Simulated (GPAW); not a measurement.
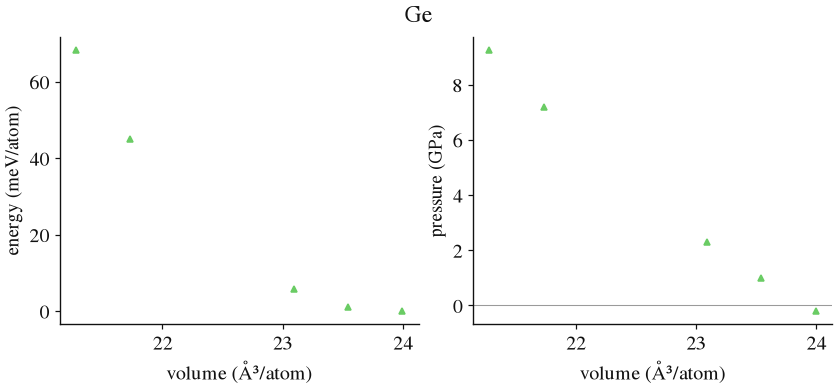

The picture above shows the energy and pressure against volume for Ge, space group Fd-3m (No. 227).

The given structure:
```xyz
2
Lattice="0.0000 2.8289 2.8289 2.8289 0.0000 2.8289 2.8289 2.8289 0.0000" Properties=species:S:1:pos:R:3 pbc="T T T"
Ge    4.2434    4.2434    4.2434
Ge    2.8289    2.8289    2.8289
```

Computed with GPAW 26.7.0: PAW DFT in plane waves, on a grid or in atomic orbitals, no spin polarisation; energies at scaled volumes of the given cell, shape and fractions fixed, counted from the fit's minimum, third-order Birch-Murnaghan fit. Level: PW91.

```json
{"setting": "k mesh", "value": "8×8×8"}
{"setting": "occupations", "value": "Fermi–Dirac"}
{"setting": "smearing width", "value": "0.05 eV"}
{"setting": "potentials", "value": "PAW data sets made by gpaw setup for the functional"}
{"setting": "wave cutoff", "value": "600 eV"}
{"setting": "program settings", "value": "basis pw"}
```

The points at volume 22.19 Å³/atom and 22.64 Å³/atom are left out of the plot. What values does the calculation give there?

```json
{"volume (Å³/atom)": "22.19", "energy (meV/atom)": "27.29", "pressure (GPa)": "5.34"}
{"volume (Å³/atom)": "22.64", "energy (meV/atom)": "14.44", "pressure (GPa)": "3.74"}
```

Caveats: the fit and the printed pressures don't fully agree, or the minimum lies near the end of the range.

The PW91 equation of state behind this (2 atoms in its input) took 49 s on one thread of Arm Neoverse V2. The host was shared with other jobs.
